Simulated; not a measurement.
## Run report: CoO, single-point calculation (part 1 of 3)

The run: single-point calculation of CoO (slab, 12 atoms in the cell). Method and program: DFT PBE, scalar-relativistic, plane waves, PAW, spin-polarised.

The structure derives from a Materials Project entry. It belongs to a series of runs on one base structure; here: clean surface. Figures and captions count atoms from 1; the log counts them from 0 in places.

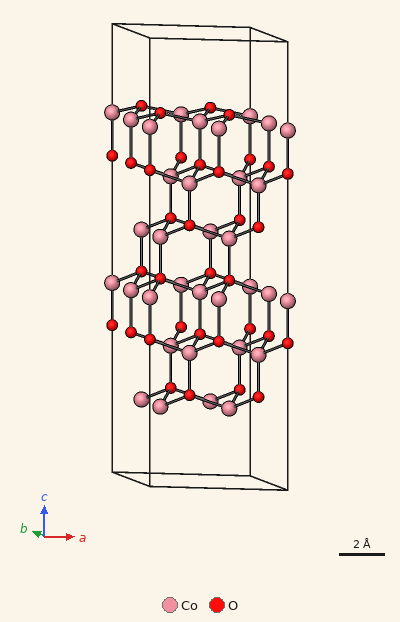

**Figure 1.** The structure (ball-and-stick view of the 2 × 2 repeat of the cell, with the vacuum cut short, seen slightly off an axis).

Input:
```yaml
crystal:
  lattice:
    - [3.20443968, 0.0, 0.0]
    - [-1.60221984, 2.77512617, 0.0]
    - [0.0, 0.0, 33.4894468167]
  atoms:
    - { symbol: Co, position: [0.3333333332, 0.6666666664, 0.2986015283], spin: 2.01 }
    - { symbol: O, position: [0.6666666668, 0.3333333332, 0.3182361951], spin: 0.13 }
    - { symbol: Co, position: [0.6666666668, 0.3333333332, 0.3752354241], spin: -2.33 }
    - { symbol: O, position: [0.0, 0.0, 0.3948576228], spin: -0.17 }
    - { symbol: Co, position: [0.0, 0.0, 0.4518719527], spin: 2.23 }
    - { symbol: O, position: [0.3333333332, 0.6666666664, 0.4715066196], spin: 0.15 }
    - { symbol: Co, position: [0.3333333332, 0.6666666664, 0.5279608776], spin: -2.26 }
    - { symbol: O, position: [0.6666666668, 0.3333333332, 0.5474971652], spin: -0.16 }
    - { symbol: Co, position: [0.6666666668, 0.3333333332, 0.603998692], spin: 2.22 }
    - { symbol: O, position: [0.0, 0.0, 0.6236145743], spin: 0.12 }
    - { symbol: Co, position: [0.0, 0.0, 0.6820683655], spin: -2.48 }
    - { symbol: O, position: [0.3333333332, 0.6666666664, 0.6951119583], spin: -0.36 }
basis:
  ecutwfc: 420.0
  fft_grid_basis: typed
kpoints:
  mp_grid: { grid: [18, 18, 1] }
hamiltonian:
  xc: pbe
  pseudopotentials: { kind: paw }
scf:
  occupations: { method: gaussian, width: 0.05 }
output:
  forces: true
  eigenvalues: true
  populations: true
  band_densities:
    - { e_range: [-2.0, -1.0] }
    - { e_range: [-1.0, -0.5] }
    - { e_range: [-0.5, -0.25] }
    - { e_range: [-0.25, 0.0] }
    - { e_range: [0.0, 0.25] }
    - { e_range: [0.25, 0.5] }
    - { e_range: [0.5, 1.0] }
    - { e_range: [1.0, 1.5] }
  band_residual_tolerance: 1.0e-05
  write_potential: true
  elf: true
  write_density: true
  volumetric_format: npy
efield:
  axis: 3
  dipole_correction: true
  ramp_width: 0.04
magnetization:
  spin_polarized: true
checkpoint:
  read: start.run
  write: ck
  compress: false
  write_wavefunctions: false
  write_every: 100000
```

Launched with:
```bash
dft run input.yaml --threads 2 --pin off --max-ram 4423MiB --backend cpu --events-out ev --progress --plain --runs-dir out
```

Output:
```
Warning: checkpoint.read: spin seed differs: saved 50237acb54cb…, current 3eeef807291a…; the loaded state replaces the seed-built initial guess (but the starting_ns of a DFT+U solve that opens without the state's occupation matrices), so the run may converge into the producing seed's basin, or, where the symmetry group that follows from this deck's starting moments and starting_ns does not hold the saved magnetisation, lose that magnetisation at its first build. Where atoms have moved since the state was saved, this difference can also decide whether moments are moved with them. A self-consistent run of this deck without the state starts from its starting moments and, under a DFT+U term, its starting_ns
Engine: dft, x86_64-unknown-linux-gnu
Pseudopotentials: kind: paw
Pseudopotential: Co, paw, valence charge 17, recommended cutoff 420 eV (normal), Co.paw
Pseudopotential: O, paw, valence charge 6, recommended cutoff 420 eV (normal), O.paw
Functional definition: PBE
  parameter kappa = 0.804
  parameter beta = 0.06672455060314922
  exchange = pbe_x(kappa = kappa, mu = beta*pi^2/3)
  correlation = pbe_c(beta = beta)
Crystal: 12 atoms, lattice volume = 297.812 Å³
Basis set: ecut = 420 eV, 5907 PW (Γ), exchange–correlation on 48×48×450 points (8 copies of the dense FFT grid, shifted against one another)
Bands: 92, of which v1, the nominal top of the filled ones, is band 69 counted from 1 (68 counted from 0)
Symmetry: 6 space group operations
k-points: 37 of 324 (time reversal used)
Non-local potential: Co, projectors of the file, l = 0: 3, l = 1: 2, l = 2: 3, l = 3: 1
Non-local potential: O, projectors of the file, l = 0: 2, l = 1: 2, l = 2: 1
PAW form: soft (Blöchl's): semilocal exchange-correlation on the pseudo side does not see the compensation charge
PAW one-centre angular grid: Co, 590 points (default); XC on 64 Gauss nodes
PAW one-centre angular grid: O, 110 points (default); XC on 64 Gauss nodes
Initial density: read from a saved state, or passed on in memory by an earlier SCF of this step, an earlier step, the calling program or the single point that the run made first
Stability of the state it starts from, as read at its close in the collinear treatment: not read negative (Ritz values of 1 − χ₀K, real part plus size of imaginary part, from 0.58 to 0.96, by its mixing steps under the symmetry group of the SCF that read it); its run was given moments
Starting moments: Σ|m| = 14.62 μB on 12 of 12 sites; this step starts from the density that it was given
Initial wavefunctions: pseudopotential atomic-orbital guess
Functional: x = pbe(κ = 0.804, μ = 0.2195149727645171), c = pbe(β = 0.06672455060314922)
iter 1 solved again at ethr=2.78e-5 eV; its pass at ethr=3.10e-3 eV (dr2=3.84e-2 eV) is discarded
SCF iter   1: F=—  HF=-34153.739910 eV  |F-HF|=—  |Δ(HF+E_count)|=         —  Δρ=1.19e-3 (↑1.19e-3 ↓1.95e-4)  dr2=3.82e-2  dr2_m=8.86e-4  M=-1.027 μB ∫|m|=14.855 μB  β_m=1.20  ethr=2.78e-5  p=-0.061 e·Å  D=-3.69e-2 V/Å  ΔV_dip=1.23 eV  dr2_dipole=2.28e-2  V_vac-E_F(+/−)=5.49/4.26 eV  ⟨swp⟩=3.6  Hψ=42658  notcnv=0
efield: sawtooth ramp at fractional position 0.9800 (handed on by an earlier solve), width 0.0400; the density the first Hamiltonian is built on has a dipole p = -0.061 e·Å; the dipole correction subtracts the counter field D = -3.69e-2 V/Å, which shifts the + side's vacuum level by +1.23 eV against the − side's; the planar-averaged density in the ramp window peaks in size at 6.4e-6 e/Å³
preconditioner: auto → LDOS  [metal: Δε(μ)=0.000 eV  Ē_g=9.954 eV  σ=0.050 eV  W_gap=0.00  n_scr=78 (ndim 8)  ℏωp=20.4 eV  f_vac=0.524  D(μ)=15.05/eV (n_scr^D=158)]
spin=Collinear: LDOS preconditioning applied to the charge; magnetization (m = ρ↑ − ρ↓) channel mixes plain (no charge-response kernel on spin).
SCF iter   2: F=—  HF=-34153.739717 eV  |F-HF|=—  |Δ(HF+E_count)|=   1.93e-4  Δρ=7.74e-4 (↑7.74e-4 ↓6.59e-4)  dr2=4.48e-2  dr2_m=1.86e-5  M=-1.026 μB ∫|m|=14.847 μB  β_m=0.35  ethr=2.77e-5  p=-0.061 e·Å  D=-3.70e-2 V/Å  ΔV_dip=1.24 eV  dr2_dipole=2.60e-2  V_vac-E_F(+/−)=5.50/4.26 eV  ⟨swp⟩=2.1  Hψ=7398  notcnv=0
density mixer auto → msr1: a metal under ldos (density of states about μ 2.42 of a free-electron gas's, 78 screened modes)
SCF iter   3: F=—  HF=-34153.739770 eV  |F-HF|=—  |Δ(HF+E_count)|=   5.27e-5  Δρ=1.28e-3 (↑1.28e-3 ↓2.91e-4)  dr2=2.78e-2  dr2_m=1.54e-3  M=-1.031 μB ∫|m|=14.857 μB  β_m=0.42  ethr=2.77e-5  p=-0.061 e·Å  D=-3.69e-2 V/Å  ΔV_dip=1.24 eV  dr2_dipole=1.65e-2  V_vac-E_F(+/−)=5.49/4.26 eV  ⟨swp⟩=1.6  Hψ=6920  notcnv=0  defer=3
SCF iter   4: F=—  HF=-34153.739152 eV  |F-HF|=—  |Δ(HF+E_count)|=   6.18e-4  Δρ=1.02e-3 (↑6.29e-4 ↓1.02e-3)  dr2=4.02e-3  dr2_m=1.68e-3  M=-1.078 μB ∫|m|=14.843 μB  β_m=0.76  ethr=2.02e-5  p=-0.062 e·Å  D=-3.74e-2 V/Å  ΔV_dip=1.25 eV  dr2_dipole=1.16e-3  V_vac-E_F(+/−)=5.51/4.26 eV  ⟨swp⟩=2.1  Hψ=7378  notcnv=0  defer=3
SCF iter   5: F=—  HF=-34153.740000 eV  |F-HF|=—  |Δ(HF+E_count)|=   8.47e-4  Δρ=1.85e-3 (↑9.71e-4 ↓1.85e-3)  dr2=7.53e-2  dr2_m=3.16e-3  M=-1.139 μB ∫|m|=14.829 μB  β_m=0.47  ethr=2.92e-6  p=-0.061 e·Å  D=-3.73e-2 V/Å  ΔV_dip=1.25 eV  dr2_dipole=4.38e-2  V_vac-E_F(+/−)=5.51/4.26 eV  ⟨swp⟩=2.1  Hψ=8579  notcnv=0  defer=24  recentre
SCF iter   6: F=—  HF=-34153.739745 eV  |F-HF|=—  |Δ(HF+E_count)|=   2.55e-4  Δρ=1.19e-3 (↑5.12e-4 ↓1.19e-3)  dr2=1.36e-2  dr2_m=1.60e-3  M=-1.106 μB ∫|m|=14.833 μB  β_m=0.21  ethr=2.92e-6  p=-0.061 e·Å  D=-3.72e-2 V/Å  ΔV_dip=1.25 eV  dr2_dipole=6.79e-3  V_vac-E_F(+/−)=5.51/4.26 eV  ⟨swp⟩=1.8  Hψ=7759  notcnv=0  defer=46
SCF iter   7: F=—  HF=-34153.739730 eV  |F-HF|=—  |Δ(HF+E_count)|=   1.48e-5  Δρ=1.05e-3 (↑3.37e-4 ↓1.05e-3)  dr2=9.71e-3  dr2_m=1.07e-3  M=-1.113 μB ∫|m|=14.821 μB  β_m=0.27  ethr=2.92e-6  p=-0.061 e·Å  D=-3.70e-2 V/Å  ΔV_dip=1.24 eV  dr2_dipole=3.80e-3  V_vac-E_F(+/−)=5.51/4.27 eV  ⟨swp⟩=1.1  Hψ=6666  notcnv=0  defer=46
SCF iter   8: F=—  HF=-34153.739624 eV  |F-HF|=—  |Δ(HF+E_count)|=   1.06e-4  Δρ=5.64e-4 (↑3.45e-4 ↓5.64e-4)  dr2=5.00e-3  dr2_m=1.35e-4  M=-1.117 μB ∫|m|=14.798 μB  β_m=0.56  ethr=2.92e-6  p=-0.061 e·Å  D=-3.68e-2 V/Å  ΔV_dip=1.23 eV  dr2_dipole=4.48e-5  V_vac-E_F(+/−)=5.51/4.28 eV  ⟨swp⟩=1.1  Hψ=6638  notcnv=0  defer=46
SCF iter   9: F=—  HF=-34153.739668 eV  |F-HF|=—  |Δ(HF+E_count)|=   4.34e-5  Δρ=2.95e-4 (↑2.30e-4 ↓2.95e-4)  dr2=1.57e-3  dr2_m=3.04e-5  M=-1.132 μB ∫|m|=14.789 μB  β_m=0.63  ethr=2.92e-6  p=-0.060 e·Å  D=-3.66e-2 V/Å  ΔV_dip=1.23 eV  dr2_dipole=1.59e-4  V_vac-E_F(+/−)=5.51/4.28 eV  ⟨swp⟩=1.8  Hψ=7427  notcnv=0  defer=46
SCF iter  10: F=—  HF=-34153.739909 eV  |F-HF|=—  |Δ(HF+E_count)|=   2.42e-4  Δρ=1.43e-4 (↑1.43e-4 ↓1.05e-4)  dr2=2.05e-4  dr2_m=1.61e-5  M=-1.125 μB ∫|m|=14.799 μB  β_m=0.82  ethr=1.14e-6  p=-0.060 e·Å  D=-3.66e-2 V/Å  ΔV_dip=1.23 eV  dr2_dipole=5.37e-5  V_vac-E_F(+/−)=5.50/4.28 eV  ⟨swp⟩=1.9  Hψ=7632  notcnv=0  defer=51
SCF iter  11: F=—  HF=-34153.740017 eV  |F-HF|=—  |Δ(HF+E_count)|=   1.08e-4  Δρ=8.85e-5 (↑8.85e-5 ↓8.05e-5)  dr2=1.98e-4  dr2_m=4.55e-6  M=-1.112 μB ∫|m|=14.809 μB  β_m=0.77  ethr=1.49e-7  p=-0.060 e·Å  D=-3.67e-2 V/Å  ΔV_dip=1.23 eV  dr2_dipole=1.05e-4  V_vac-E_F(+/−)=5.50/4.27 eV  ⟨swp⟩=2.0  Hψ=8259  notcnv=0  defer=59
SCF iter  12: F=—  HF=-34153.740011 eV  |F-HF|=—  |Δ(HF+E_count)|=   6.65e-6  Δρ=3.33e-5 (↑2.63e-5 ↓3.33e-5)  dr2=7.65e-6  dr2_m=6.60e-7  M=-1.114 μB ∫|m|=14.810 μB  β_m=0.71  ethr=1.44e-7  p=-0.060 e·Å  D=-3.68e-2 V/Å  ΔV_dip=1.23 eV  dr2_dipole=1.49e-6  V_vac-E_F(+/−)=5.50/4.27 eV  ⟨swp⟩=1.1  Hψ=6634  notcnv=0  defer=59
SCF iter  13: F=—  HF=-34153.739608 eV  |F-HF|=—  |Δ(HF+E_count)|=   4.03e-4  Δρ=1.50e-5 (↑1.48e-5 ↓1.50e-5)  dr2=1.36e-6  dr2_m=1.82e-7  M=-1.113 μB ∫|m|=14.811 μB  β_m=0.67  ethr=5.55e-9  p=-0.061 e·Å  D=-3.68e-2 V/Å  ΔV_dip=1.23 eV  dr2_dipole=6.81e-11  V_vac-E_F(+/−)=5.50/4.27 eV  ⟨swp⟩=1.9  Hψ=8733  notcnv=0  defer=59
SCF iter  14: F=—  HF=-34153.739610 eV  |F-HF|=—  |Δ(HF+E_count)|=   2.02e-6  Δρ=9.92e-6 (↑6.68e-6 ↓9.92e-6)  dr2=1.08e-6  dr2_m=5.62e-8  M=-1.113 μB ∫|m|=14.811 μB  β_m=0.83  ethr=9.82e-10  p=-0.061 e·Å  D=-3.68e-2 V/Å  ΔV_dip=1.23 eV  dr2_dipole=3.29e-7  V_vac-E_F(+/−)=5.50/4.27 eV  ⟨swp⟩=2.1  Hψ=9074  notcnv=0  defer=59
SCF iter  15: F=—  HF=-34153.739611 eV  |F-HF|=—  |Δ(HF+E_count)|=   7.01e-7  Δρ=7.09e-6 (↑7.01e-6 ↓7.09e-6)  dr2=1.42e-6  dr2_m=4.07e-8  M=-1.113 μB ∫|m|=14.812 μB  β_m=0.83  ethr=7.79e-10  p=-0.061 e·Å  D=-3.68e-2 V/Å  ΔV_dip=1.23 eV  dr2_dipole=7.34e-7  V_vac-E_F(+/−)=5.50/4.27 eV  ⟨swp⟩=1.9  Hψ=6968  notcnv=0  defer=59
SCF iter  16: F=—  HF=-34153.739611 eV  |F-HF|=—  |Δ(HF+E_count)|=   1.42e-7  Δρ=6.98e-6 (↑5.82e-6 ↓6.98e-6)  dr2=1.49e-6  dr2_m=4.46e-8  M=-1.113 μB ∫|m|=14.812 μB  β_m=0.92  ethr=7.79e-10  p=-0.061 e·Å  D=-3.68e-2 V/Å  ΔV_dip=1.23 eV  dr2_dipole=8.34e-7  V_vac-E_F(+/−)=5.50/4.27 eV  ⟨swp⟩=1.1  Hψ=6506  notcnv=0  defer=59
SCF iter  17: F=—  HF=-34153.739611 eV  |F-HF|=—  |Δ(HF+E_count)|=  5.38e-10  Δρ=8.34e-6 (↑8.34e-6 ↓7.48e-6)  dr2=2.38e-6  dr2_m=6.52e-8  M=-1.113 μB ∫|m|=14.812 μB  β_m=0.82  ethr=7.79e-10  p=-0.061 e·Å  D=-3.68e-2 V/Å  ΔV_dip=1.23 eV  dr2_dipole=1.40e-6  V_vac-E_F(+/−)=5.50/4.27 eV  ⟨swp⟩=1.0  Hψ=6514  notcnv=0  defer=59
SCF iter  18: F=—  HF=-34153.739611 eV  |F-HF|=—  |Δ(HF+E_count)|=   2.19e-8  Δρ=5.30e-6 (↑5.21e-6 ↓5.30e-6)  dr2=1.05e-6  dr2_m=2.99e-8  M=-1.113 μB ∫|m|=14.811 μB  β_m=0.75  ethr=7.79e-10  p=-0.061 e·Å  D=-3.68e-2 V/Å  ΔV_dip=1.23 eV  dr2_dipole=6.11e-7  V_vac-E_F(+/−)=5.50/4.27 eV  ⟨swp⟩=1.0  Hψ=6500  notcnv=0  defer=59
iter 19 met the thresholds in force, and the SCF goes on: an eigenvalue changes by 7.86 meV, over its tolerance of 0.50 meV (output.eigenvalues, Limitations)
SCF iter  19: F=-34153.739611 eV  HF=-34153.739611 eV  |F-HF|=2.80e-8  |Δ(HF+E_count)|=   2.11e-8  Δρ=1.49e-6 (↑1.28e-6 ↓1.49e-6)  dr2=3.10e-8  dr2_m=2.78e-9  M=-1.113 μB ∫|m|=14.811 μB  β_m=0.75  ethr=7.25e-11  p=-0.061 e·Å  D=-3.68e-2 V/Å  ΔV_dip=1.23 eV  dr2_dipole=1.72e-8  V_vac-E_F(+/−)=5.50/4.27 eV  ⟨swp⟩=18.8  Hψ=54164  notcnv=0
SCF iter  20: F=-34153.739611 eV  HF=-34153.739611 eV  |F-HF|=2.50e-7  |Δ(HF+E_count)|=   2.33e-8  Δρ=2.54e-6 (↑2.05e-6 ↓2.54e-6)  dr2=1.97e-7  dr2_m=4.39e-9  M=-1.113 μB ∫|m|=14.811 μB  β_m=0.75  ethr=2.25e-11  p=-0.061 e·Å  D=-3.68e-2 V/Å  ΔV_dip=1.23 eV  dr2_dipole=1.10e-7  V_vac-E_F(+/−)=5.50/4.27 eV  ⟨swp⟩=2.0  Hψ=7960  notcnv=0  recentre
SCF iter  21: F=-34153.739611 eV  HF=-34153.739611 eV  |F-HF|=5.36e-9  |Δ(HF+E_count)|=   2.86e-8  Δρ=8.05e-7 (↑6.86e-7 ↓8.05e-7)  dr2=1.31e-8  dr2_m=3.43e-10  M=-1.113 μB ∫|m|=14.811 μB  ethr=2.25e-11  p=-0.061 e·Å  D=-3.68e-2 V/Å  ΔV_dip=1.23 eV  dr2_dipole=5.66e-9  V_vac-E_F(+/−)=5.50/4.27 eV  ⟨swp⟩=14.9  Hψ=43637  notcnv=0
SCF 1 converged in 21 iterations: F = -34153.739611 eV  dr2 = 1.31e-8
  greatest PAW one-centre occupation: 1.003 electrons in one spin orbital (limit 2), on the Co atom at site 0 (counted from 0), in its partial waves of l = 1
Initial wavefunctions: those read from a saved state, or passed on in memory by an earlier step or the calling program
iter 1 solved again at ethr=9.47e-12 eV; its pass at ethr=7.25e-7 eV (dr2=1.31e-8 eV) is discarded
```

Time and hardware: the run behind this (12 atoms in its input) needed 2.1 min on 2 threads of AMD EPYC 9R45 (Zen 5), with a peak memory of 1.8 GiB. The host was shared, and the program was a development build.
